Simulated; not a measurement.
# Si: Ag on a Si site

A defect calculation: Ag on a Si site in Si, supercell of 32 sites, in the charges +1, 0.

Method: DFT LDA, scalar-relativistic, plane waves, PAW.

## Step 1: The structure to begin with

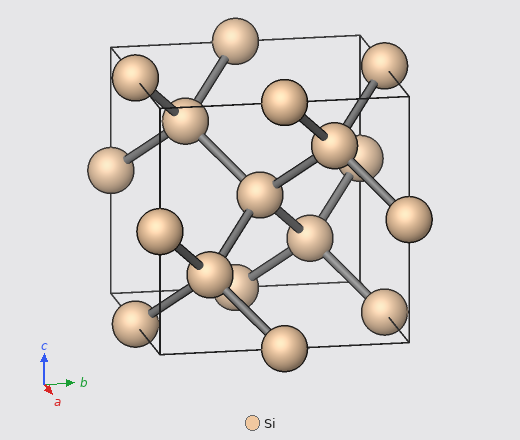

The starting structure, seen slightly off an axis (silicon light orange). The cell drawn here is the conventional one.

Coordinates:

```cif
data_structure
_symmetry_space_group_name_H-M 'P 1'
_symmetry_Int_Tables_number 1
_cell_length_a 3.8493
_cell_length_b 3.8493
_cell_length_c 3.8493
_cell_angle_alpha 60.000
_cell_angle_beta 60.000
_cell_angle_gamma 60.000
_cell_volume 40.33
loop_
_atom_site_label
_atom_site_type_symbol
_atom_site_fract_x
_atom_site_fract_y
_atom_site_fract_z
_atom_site_occupancy
Si1 Si 0.75000 0.75000 0.75000 1
Si2 Si 0.50000 0.50000 0.50000 1
```

Source of the structure: the Materials Project (structure only).

## Step 2: A first look at the start

File input.yaml:

```yaml
crystal:
  lattice:
    - [0.0, 2.72185119, 2.72185119]
    - [2.72185119, 0.0, 2.72185119]
    - [2.72185119, 2.72185119, 0.0]
  atoms:
    - { symbol: Si, position: [0.75, 0.75, 0.75] }
    - { symbol: Si, position: [0.5, 0.5, 0.5] }
basis:
  ecutwfc: 420
kpoints:
  mp_grid: { grid: [6, 6, 6] }
hamiltonian:
  xc: lda
scf:
  occupations: { method: gaussian, width: 0.1 }
output:
  forces: true
  stress: true
  eigenvalues: true
```

Started as:

```console
$ dft run input.yaml --threads 4 --pin off --max-ram 8192MiB --backend cpu --events-out ev --progress --plain --runs-dir out
```

What it wrote, shortened:

```text
Warning: RAYON_NUM_THREADS=4 ignored (pool sized by the plan → 4); use --threads N
[...]
Pseudopotentials: kind: paw
Pseudopotential: Si, paw, valence charge 4, recommended cutoff 420 eV (normal), Si.paw
Functional definition: SPW92
[...]
Crystal: 2 atoms, lattice volume = 40.330 Å³
Basis set: ecut = 420 eV, 749 PW (Γ)
Bands: 8, of which v1, the nominal top of the filled ones, is band 4 counted from 1 (3 counted from 0)
Symmetry: 48 space group operations
Space group: Fd-3m (ITA 227), of the structure as read, at distance tolerance 3.4e-5 Å
k-points: 16 of 216
[...]
SCF iter   1: F=—  HF=-1217.265494 eV  |F-HF|=—  |Δ(HF+E_count)|=         —  Δρ=4.05e-3  dr2=3.97e-3  ethr=1.77e-3  ⟨swp⟩=5.6  Hψ=1092  notcnv=0
[...]
SCF iter   6: F=-1217.264650 eV  HF=-1217.264650 eV  |F-HF|=6.82e-13  |Δ(HF+E_count)|=   2.73e-9  Δρ=1.64e-7  dr2=5.60e-12  ethr=1.28e-10  ⟨swp⟩=2.0  Hψ=419  notcnv=0
[...]
SCF converged after 6 iterations
Free energy (F): -1217.264650 eV
[...]
E sigma→0 (E₀):  -1217.264650 eV
Entropy (-TS):   -0.000000 eV (-0.000 meV/atom)
Fermi energy:    6.284612 eV
[...]
--- Forces (eV/Å), atoms counted from 1 ---
  atom   1  Si    -0.00000000    -0.00000000    -0.00000000
  atom   2  Si    -0.00000000    -0.00000000     0.00000000
[...]
--- Stress (GPa, compression-positive) ---
       -2.059014      -0.000000       0.000000
        0.000000      -2.059014       0.000000
        0.000000      -0.000000      -2.059014
  P = ⅓ Tr σ = -2.0590 GPa (-20.590 kbar)
--- Band table (eV; the first three rows and the last of 16) ---
  k-point 0: bands = ["-5.9335", "5.9849", "5.9849", "5.9849", "8.5038", "8.5038", "8.5038", "9.0834"]
[...]
```

Wall time 0.7 s (4 threads of Arm Neoverse V2, shared host); peak memory 0.25 GiB.

Read-out: pressure -2.1 GPa, largest force 0.00 eV/Å, gap on this mesh 0.61 eV. By this gap the next run takes a mesh of 8×8×8 and a smearing of 0.02 eV.

## Step 3: The relaxation

input.yaml, as its differences from that of step 2:

```diff
@@ -11,3 +11,3 @@
 kpoints:
-  mp_grid: { grid: [6, 6, 6] }
+  mp_grid: { grid: [8, 8, 8] }
 hamiltonian:
@@ -15,3 +15,3 @@
 scf:
-  occupations: { method: gaussian, width: 0.1 }
+  occupations: { method: gaussian, width: 0.02 }
 output:
@@ -20 +20,6 @@
   eigenvalues: true
+relax:
+  adjacent_minimum: "off"
+  f_tol: 0.005
+  max_steps: 80
+  cell: { stress_tol: 0.05 }
```

Started as:

```console
$ dft run input.yaml --threads 4 --pin off --max-ram 8192MiB --backend cpu --events-out ev --progress --plain --runs-dir out
```

What it wrote:

```text
Warning: RAYON_NUM_THREADS=4 ignored (pool sized by the plan → 4); use --threads N
Engine: dft, aarch64-unknown-linux-gnu
[... 3 set-up lines as earlier in the session ...]
  exchange = slater_x
  correlation = pw_c
Crystal: 2 atoms, lattice volume = 40.330 Å³
Basis set: ecut = 420 eV, 749 PW (Γ)
Bands: 8, of which v1, the nominal top of the filled ones, is band 4 counted from 1 (3 counted from 0)
[... 2 set-up lines as earlier in the session ...]
k-points: 29 of 512
Non-local potential: Si, projectors of the file, l = 0: 2, l = 1: 2, l = 2: 2
PAW form: soft (Blöchl's): semilocal exchange-correlation on the pseudo side does not see the compensation charge
PAW frozen core: Si, regenerated for the run's functional, and the local potential with it (the file was generated under x = pbe(κ = 0.804, μ = 0.2195149727645171), c = pbe(β = 0.06672455060314922))
PAW one-centre angular grid: Si, 110 points (default); XC on 64 Gauss nodes
Initial density: superposition of atomic densities (neutral atoms: chi_scale 0, normalization atom), corrected by the library's trained network
Initial wavefunctions: pseudopotential atomic-orbital guess
Functional: x = slater, c = lda
SCF iter   1: F=—  HF=-1217.286885 eV  |F-HF|=—  |Δ(HF+E_count)|=         —  Δρ=4.26e-3  dr2=4.35e-3  ethr=1.77e-3  ⟨swp⟩=6.2  Hψ=2110  notcnv=0
preconditioner: auto → none  [insulator: Δε(μ)=0.531 eV  Ē_g=9.377 eV  σ=0.020 eV  W_gap=1.00  n_scr=8 (ndim 8)  ℏωp=16.5 eV  f_vac=0.000  D(μ)=0.00/eV (n_scr^D=0)  ε∞_Penn≈4.1]
SCF iter   2: F=—  HF=-1217.286362 eV  |F-HF|=—  |Δ(HF+E_count)|=   5.23e-4  Δρ=1.97e-3  dr2=9.21e-4  ethr=5.44e-5  ⟨swp⟩=2.1  Hψ=541  notcnv=0
SCF iter   3: F=—  HF=-1217.286196 eV  |F-HF|=—  |Δ(HF+E_count)|=   1.66e-4  Δρ=8.31e-5  dr2=2.71e-6  ethr=1.15e-5  ⟨swp⟩=1.2  Hψ=244  notcnv=0
SCF iter   4: F=—  HF=-1217.286199 eV  |F-HF|=—  |Δ(HF+E_count)|=   3.19e-6  Δρ=2.88e-5  dr2=3.78e-7  ethr=3.39e-8  ⟨swp⟩=2.1  Hψ=348  notcnv=0
iter 5 did not close the SCF: its close was put off for the readings that it lacked (scf_convergence_deferred on its scf_iter line)
SCF iter   5: F=-1217.286199 eV  HF=-1217.286199 eV  |F-HF|=8.46e-9  |Δ(HF+E_count)|=   1.39e-7  Δρ=8.08e-6  dr2=1.96e-8  ethr=4.72e-9  ⟨swp⟩=2.0  Hψ=348  notcnv=0
SCF iter   6: F=-1217.286199 eV  HF=-1217.286199 eV  |F-HF|=7.05e-12  |Δ(HF+E_count)|=   5.95e-9  Δρ=2.17e-7  dr2=1.47e-11  ethr=2.45e-10  ⟨swp⟩=2.0  Hψ=817  notcnv=0
SCF 1 converged in 6 iterations: F = -1217.286199 eV  dr2 = 1.47e-11
relax step   1: F+E_penalty+E_count = -1217.28619870 eV  Δ(F+E_penalty+E_count) = +0.000e0 eV  max|allowed force component| = 4.163e-17 eV/Å  Δτ_max = 0.0000 Å  P = -2.114 GPa  Ω = 40.330 Å³  (6 SCF iters, dr2 threshold 1.00e-7 eV, accepted)
[... 10 lines left out ...]
relax step   2: F+E_penalty+E_count = -1217.29218534 eV  Δ(F+E_penalty+E_count) = -5.987e-3 eV  max|allowed force component| = 3.469e-17 eV/Å  Δτ_max = 0.0000 Å  P = -0.518 GPa  Ω = 39.630 Å³  energy of the carried Pulay correction = +1.885e-4 eV  (4 SCF iters, dr2 threshold 2.00e-7 eV, accepted)
[... 16 lines left out ...]
relax step   4: F+E_penalty+E_count = -1217.29235526 eV  Δ(F+E_penalty+E_count) = +2.374e-4 eV  max|allowed force component| = 1.087e-16 eV/Å  Δτ_max = 0.0000 Å  P = +0.012 GPa  Ω = 39.408 Å³  stress off target by 1.16e-2 GPa  SCF on the basis re-selected at this cell (its energy is not comparable with the rows above)  (4 SCF iters)
[... 1 line left out ...]
SCF converged after 4 iterations
Free energy (F): -1217.292355 eV
Harris-Foulkes:  -1217.292355 eV  (|F-HF|=6.82e-13)
Internal energy: -1217.292355 eV  (E = F + TS)
E sigma→0 (E₀):  -1217.292355 eV
Fermi energy:    6.465677 eV
--- Per-component energies (eV) ---
  E_band       = 8.809584
  E_kinetic    = 81.489061
  E_local      = -55.931839  (includes V_loc(G=0)·N_el)
  E_nonlocal   = 54.261932
  E_hartree    = 14.698963
  E_xc         = -109.860479
  E_vxc        = -94.576196  (∫ρ·V_xc dr)
  E_paw        = -972.370245  (= ΣΔE_a)
  E_vpaw       = -5.831314  (= ΣTr[D̂ρ^β])
  E_aug_tail   = 0.000011  (compensation charges beyond the density's cutoff)
  E_ewald      = -229.748422
  E_core_change = 0.168661  (= ΣΔE_core)
  E_smearing   = -0.000000  (= −TS)
  E_closure    = 0.000000  (closes the sum)
  Σ components = -1217.292355   (vs F -1217.292355, Δ=0.00e0)
--- Forces (eV/Å), atoms counted from 1 ---
  atom   1  Si     0.00000000     0.00000000     0.00000000
  atom   2  Si    -0.00000000    -0.00000000    -0.00000000
  max |Σ_I F_I| component: 3.70e-17 eV/Å
--- Stress (GPa, compression-positive) ---
        0.011641       0.000000       0.000000
        0.000000       0.011641       0.000000
       -0.000000      -0.000000       0.011641
  P = ⅓ Tr σ = 0.0116 GPa (0.116 kbar)
--- Band table (eV; the first three rows and the last of 29) ---
  k-point 0: bands = ["-5.8542", "6.2205", "6.2205", "6.2205", "8.7527", "8.7527", "8.7527", "9.5835"]
  k-point 1: bands = ["-5.6472", "4.6002", "5.9264", "5.9264", "8.6827", "9.1830", "9.1830", "10.9249"]
  k-point 2: bands = ["-5.0428", "2.2444", "5.4511", "5.4511", "8.1950", "9.6980", "9.6980", "13.1023"]
  k-point 28: bands = ["-1.4793", "-1.4793", "2.2757", "2.2757", "10.4031", "10.4031", "11.1977", "11.1977"]
--- Relaxed structure (3 steps of the walk, 3 accepted, 1 SCFs on fresh bases) ---
  F+E_penalty+E_count = -1217.29235526 eV   max|allowed force component| = 1.087e-16 eV/Å   (the final SCF, on the basis selected at the relaxed cell)
  cell:  # Å, volume = 39.4085 Å³
    - [3.073146257340153e-34, 2.700971142589445, 2.700971142589445]
    - [2.700971142589445, 5.09537203289559e-35, 2.700971142589445]
    - [2.700971142589445, 2.700971142589445, 1.5445346474714759e-34]
  atoms:
    - { symbol: Si, position: [0.7500000000000001, 0.7500000000000001, 0.7500000000000001] }
    - { symbol: Si, position: [0.5000000000000001, 0.5000000000000001, 0.5000000000000001] }
```

It took 0.86 s on 4 threads of Arm Neoverse V2, shared host; peak memory 0.28 GiB.

The steps of the relaxation:

| step | energy from step 1 (eV/cell) | largest force component (eV/Å) | pressure (GPa) | volume (Å³) |
| --- | --- | --- | --- | --- |
| 1 | 0.0000 | 0.0000 | -2.11 | 40.33 |
| 2 | -0.0060 | 0.0000 | -0.52 | 39.63 |
| 3 | -0.0064 | 0.0000 | 0.02 | 39.41 |
| 4 | -0.0062 | 0.0000 | 0.01 | 39.41 |

Step 1 is the start. Step 4 repeats the geometry before it on a plane-wave basis chosen anew for that cell, so its energy need not be comparable with the rows above.

Lengths and angles in the start's conventional setting:

|  | before | after | change |
| --- | --- | --- | --- |
| a (Å) | 5.444 | 5.402 | -0.8 % |
| b (Å) | 5.444 | 5.402 | -0.8 % |
| c (Å) | 5.444 | 5.402 | -0.8 % |
| volume (Å³/atom) | 20.16 | 19.70 | -2.3 % |
| shortest distance (Å) | 2.357 | 2.339 | -0.8 % |
| space group (0.01 Å) | Fd-3m | Fd-3m | same |

Forces and stress were held to the start's 48 operations: a distortion of lower symmetry was not tested.

## Step 4: Relaxation repeated

input.yaml, as its differences from that of step 3:

```diff
@@ -2,5 +2,5 @@
   lattice:
-    - [0.0, 2.72185119, 2.72185119]
-    - [2.72185119, 0.0, 2.72185119]
-    - [2.72185119, 2.72185119, 0.0]
+    - [0.0, 2.7009711426, 2.7009711426]
+    - [2.7009711426, 0.0, 2.7009711426]
+    - [2.7009711426, 2.7009711426, 0.0]
   atoms:
@@ -11,3 +11,3 @@
 kpoints:
-  mp_grid: { grid: [8, 8, 8] }
+  mp_grid: { grid: [12, 12, 12] }
 hamiltonian:
```

Started as:

```console
$ dft run input.yaml --threads 4 --pin off --max-ram 8192MiB --backend cpu --events-out ev --progress --plain --runs-dir out
```

What it wrote, shortened:

```text
Warning: RAYON_NUM_THREADS=4 ignored (pool sized by the plan → 4); use --threads N
[...]
[... 3 set-up lines as earlier in the session ...]
[...]
Crystal: 2 atoms, lattice volume = 39.408 Å³
Basis set: ecut = 420 eV, 749 PW (Γ)
Bands: 8, of which v1, the nominal top of the filled ones, is band 4 counted from 1 (3 counted from 0)
[... 1 set-up line as earlier in the session ...]
[...]
--- Relaxed structure (1 steps of the walk, 1 accepted, 1 SCFs on fresh bases) ---
  F+E_penalty+E_count = -1217.29656280 eV   max|allowed force component| = 1.850e-17 eV/Å   (the final SCF, on the basis selected at the relaxed cell)
  cell:  # Å, volume = 39.4085 Å³
    - [0.0, 2.7009711426, 2.7009711426]
    - [2.7009711426, 0.0, 2.7009711426]
    - [2.7009711426, 2.7009711426, 0.0]
  atoms:
    - { symbol: Si, position: [0.75, 0.75, 0.75] }
    - { symbol: Si, position: [0.5, 0.5, 0.5] }
```

It took 0.91 s on 4 threads of Arm Neoverse V2, shared host; peak memory 0.31 GiB.

The steps of the relaxation:

```
step  energy from step 1 (eV/cell)  largest force component (eV/Å)  pressure (GPa)  volume (Å³)
   1                        0.0000                          0.0000            0.00        39.41
   2                        0.0000                          0.0000            0.00        39.41
```

Step 1 is the start. Step 2 repeats the geometry before it on a plane-wave basis chosen anew for that cell, so its energy need not be comparable with the rows above.

Lengths and angles in the start's conventional setting:

|  | before | after | change |
| --- | --- | --- | --- |
| a (Å) | 5.402 | 5.402 | 0.0 % |
| b (Å) | 5.402 | 5.402 | 0.0 % |
| c (Å) | 5.402 | 5.402 | 0.0 % |
| volume (Å³/atom) | 19.70 | 19.70 | 0.0 % |
| shortest distance (Å) | 2.339 | 2.339 | 0.0 % |
| space group (0.01 Å) | Fd-3m | Fd-3m | same |

Forces and stress were held to the start's 48 operations: a distortion of lower symmetry was not tested.

## Step 5: Variant: mp_grid.grid [18, 18, 18]

input.yaml, as its differences from that of step 4:

```diff
@@ -11,3 +11,3 @@
 kpoints:
-  mp_grid: { grid: [12, 12, 12] }
+  mp_grid: { grid: [18, 18, 18] }
 hamiltonian:
@@ -18,8 +18,3 @@
   forces: true
+  eigenvalues: true
   stress: true
-  eigenvalues: true
-relax:
-  adjacent_minimum: "off"
-  f_tol: 0.005
-  max_steps: 80
-  cell: { stress_tol: 0.05 }
```

Started as:

```console
$ dft run input.yaml --threads 4 --pin off --max-ram 8192MiB --backend cpu --events-out ev --progress --plain --runs-dir out
```

What it wrote, shortened:

```text
Warning: RAYON_NUM_THREADS=4 ignored (pool sized by the plan → 4); use --threads N
[...]
[... 3 set-up lines as earlier in the session ...]
[...]
Crystal: 2 atoms, lattice volume = 39.408 Å³
Basis set: ecut = 420 eV, 749 PW (Γ)
Bands: 8, of which v1, the nominal top of the filled ones, is band 4 counted from 1 (3 counted from 0)
[... 1 set-up line as earlier in the session ...]
[...]
--- Forces (eV/Å), atoms counted from 1 ---
  atom   1  Si    -0.00000000    -0.00000000     0.00000000
  atom   2  Si    -0.00000000     0.00000000    -0.00000000
[...]
--- Stress (GPa, compression-positive) ---
        0.003795       0.000000      -0.000000
        0.000000       0.003795       0.000000
       -0.000000      -0.000000       0.003795
  P = ⅓ Tr σ = 0.0038 GPa (0.038 kbar)
--- Band table (eV; the first three rows and the last of 195) ---
  k-point 0: bands = ["-5.8557", "6.2186", "6.2186", "6.2186", "8.7516", "8.7516", "8.7516", "9.5816"]
[...]
```

Run time: 0.9 s. Hardware: 4 threads of Arm Neoverse V2, shared host; peak memory 0.34 GiB.

| run | ending | energy change | pressure (GPa) | gap (eV) | force (eV/Å) | cycles | time |
| --- | --- | --- | --- | --- | --- | --- | --- |
| step 4 | converged | 0 | 0.0 | 0.44 | 0.00 | - | 0.91 s |
| variant | converged | -0.1 meV/atom | 0.0 | 0.45 | 0.00 | 6 | 0.9 s |

Changing the k-point mesh hardly moves the energy: -0.1 meV/atom.

## Step 6: The gap over the whole zone of the host

input.yaml, as its differences from that of step 4:

```diff
@@ -10,4 +10,6 @@
   ecutwfc: 420
+  xc_grid: 2
 kpoints:
   mp_grid: { grid: [12, 12, 12] }
+  band_path: { path: [VBM, CBM], npoints: 2 }
 hamiltonian:
@@ -20,6 +22 @@
   eigenvalues: true
-relax:
-  adjacent_minimum: "off"
-  f_tol: 0.005
-  max_steps: 80
-  cell: { stress_tol: 0.05 }
```

Started as:

```console
$ dft run input.yaml --threads 4 --pin off --max-ram 8192MiB --backend cpu --events-out ev --progress --plain --runs-dir out
```

What it wrote, shortened:

```text
Warning: RAYON_NUM_THREADS=4 ignored (pool sized by the plan → 4); use --threads N
[...]
[... 3 set-up lines as earlier in the session ...]
[...]
Crystal: 2 atoms, lattice volume = 39.408 Å³
Basis set: ecut = 420 eV, 749 PW (Γ), exchange–correlation on 54×54×54 points (8 copies of the dense FFT grid, shifted against one another)
[...]
--- Forces (eV/Å), atoms counted from 1 ---
  atom   1  Si     0.00000000     0.00000000    -0.00000000
  atom   2  Si    -0.00000000    -0.00000000    -0.00000000
[...]
--- Stress (GPa, compression-positive) ---
        0.003450       0.000000      -0.000000
        0.000000       0.003450       0.000000
        0.000000      -0.000000       0.003450
  P = ⅓ Tr σ = 0.0034 GPa (0.034 kbar)
--- Band table (eV; the first three rows and the last of 72) ---
  k-point 0: bands = ["-5.8556", "6.2187", "6.2187", "6.2187", "8.7517", "8.7517", "8.7517", "9.5817"]
[...]
```

Wall time 0.95 s (4 threads of Arm Neoverse V2, shared host); peak memory 0.29 GiB.

Valence top (0.000, 0.000, 0.000), conduction bottom (0.000, 0.422, 0.422) in fractional k; the gap is 0.443 eV.

(Part 1 of 4 ends here.)
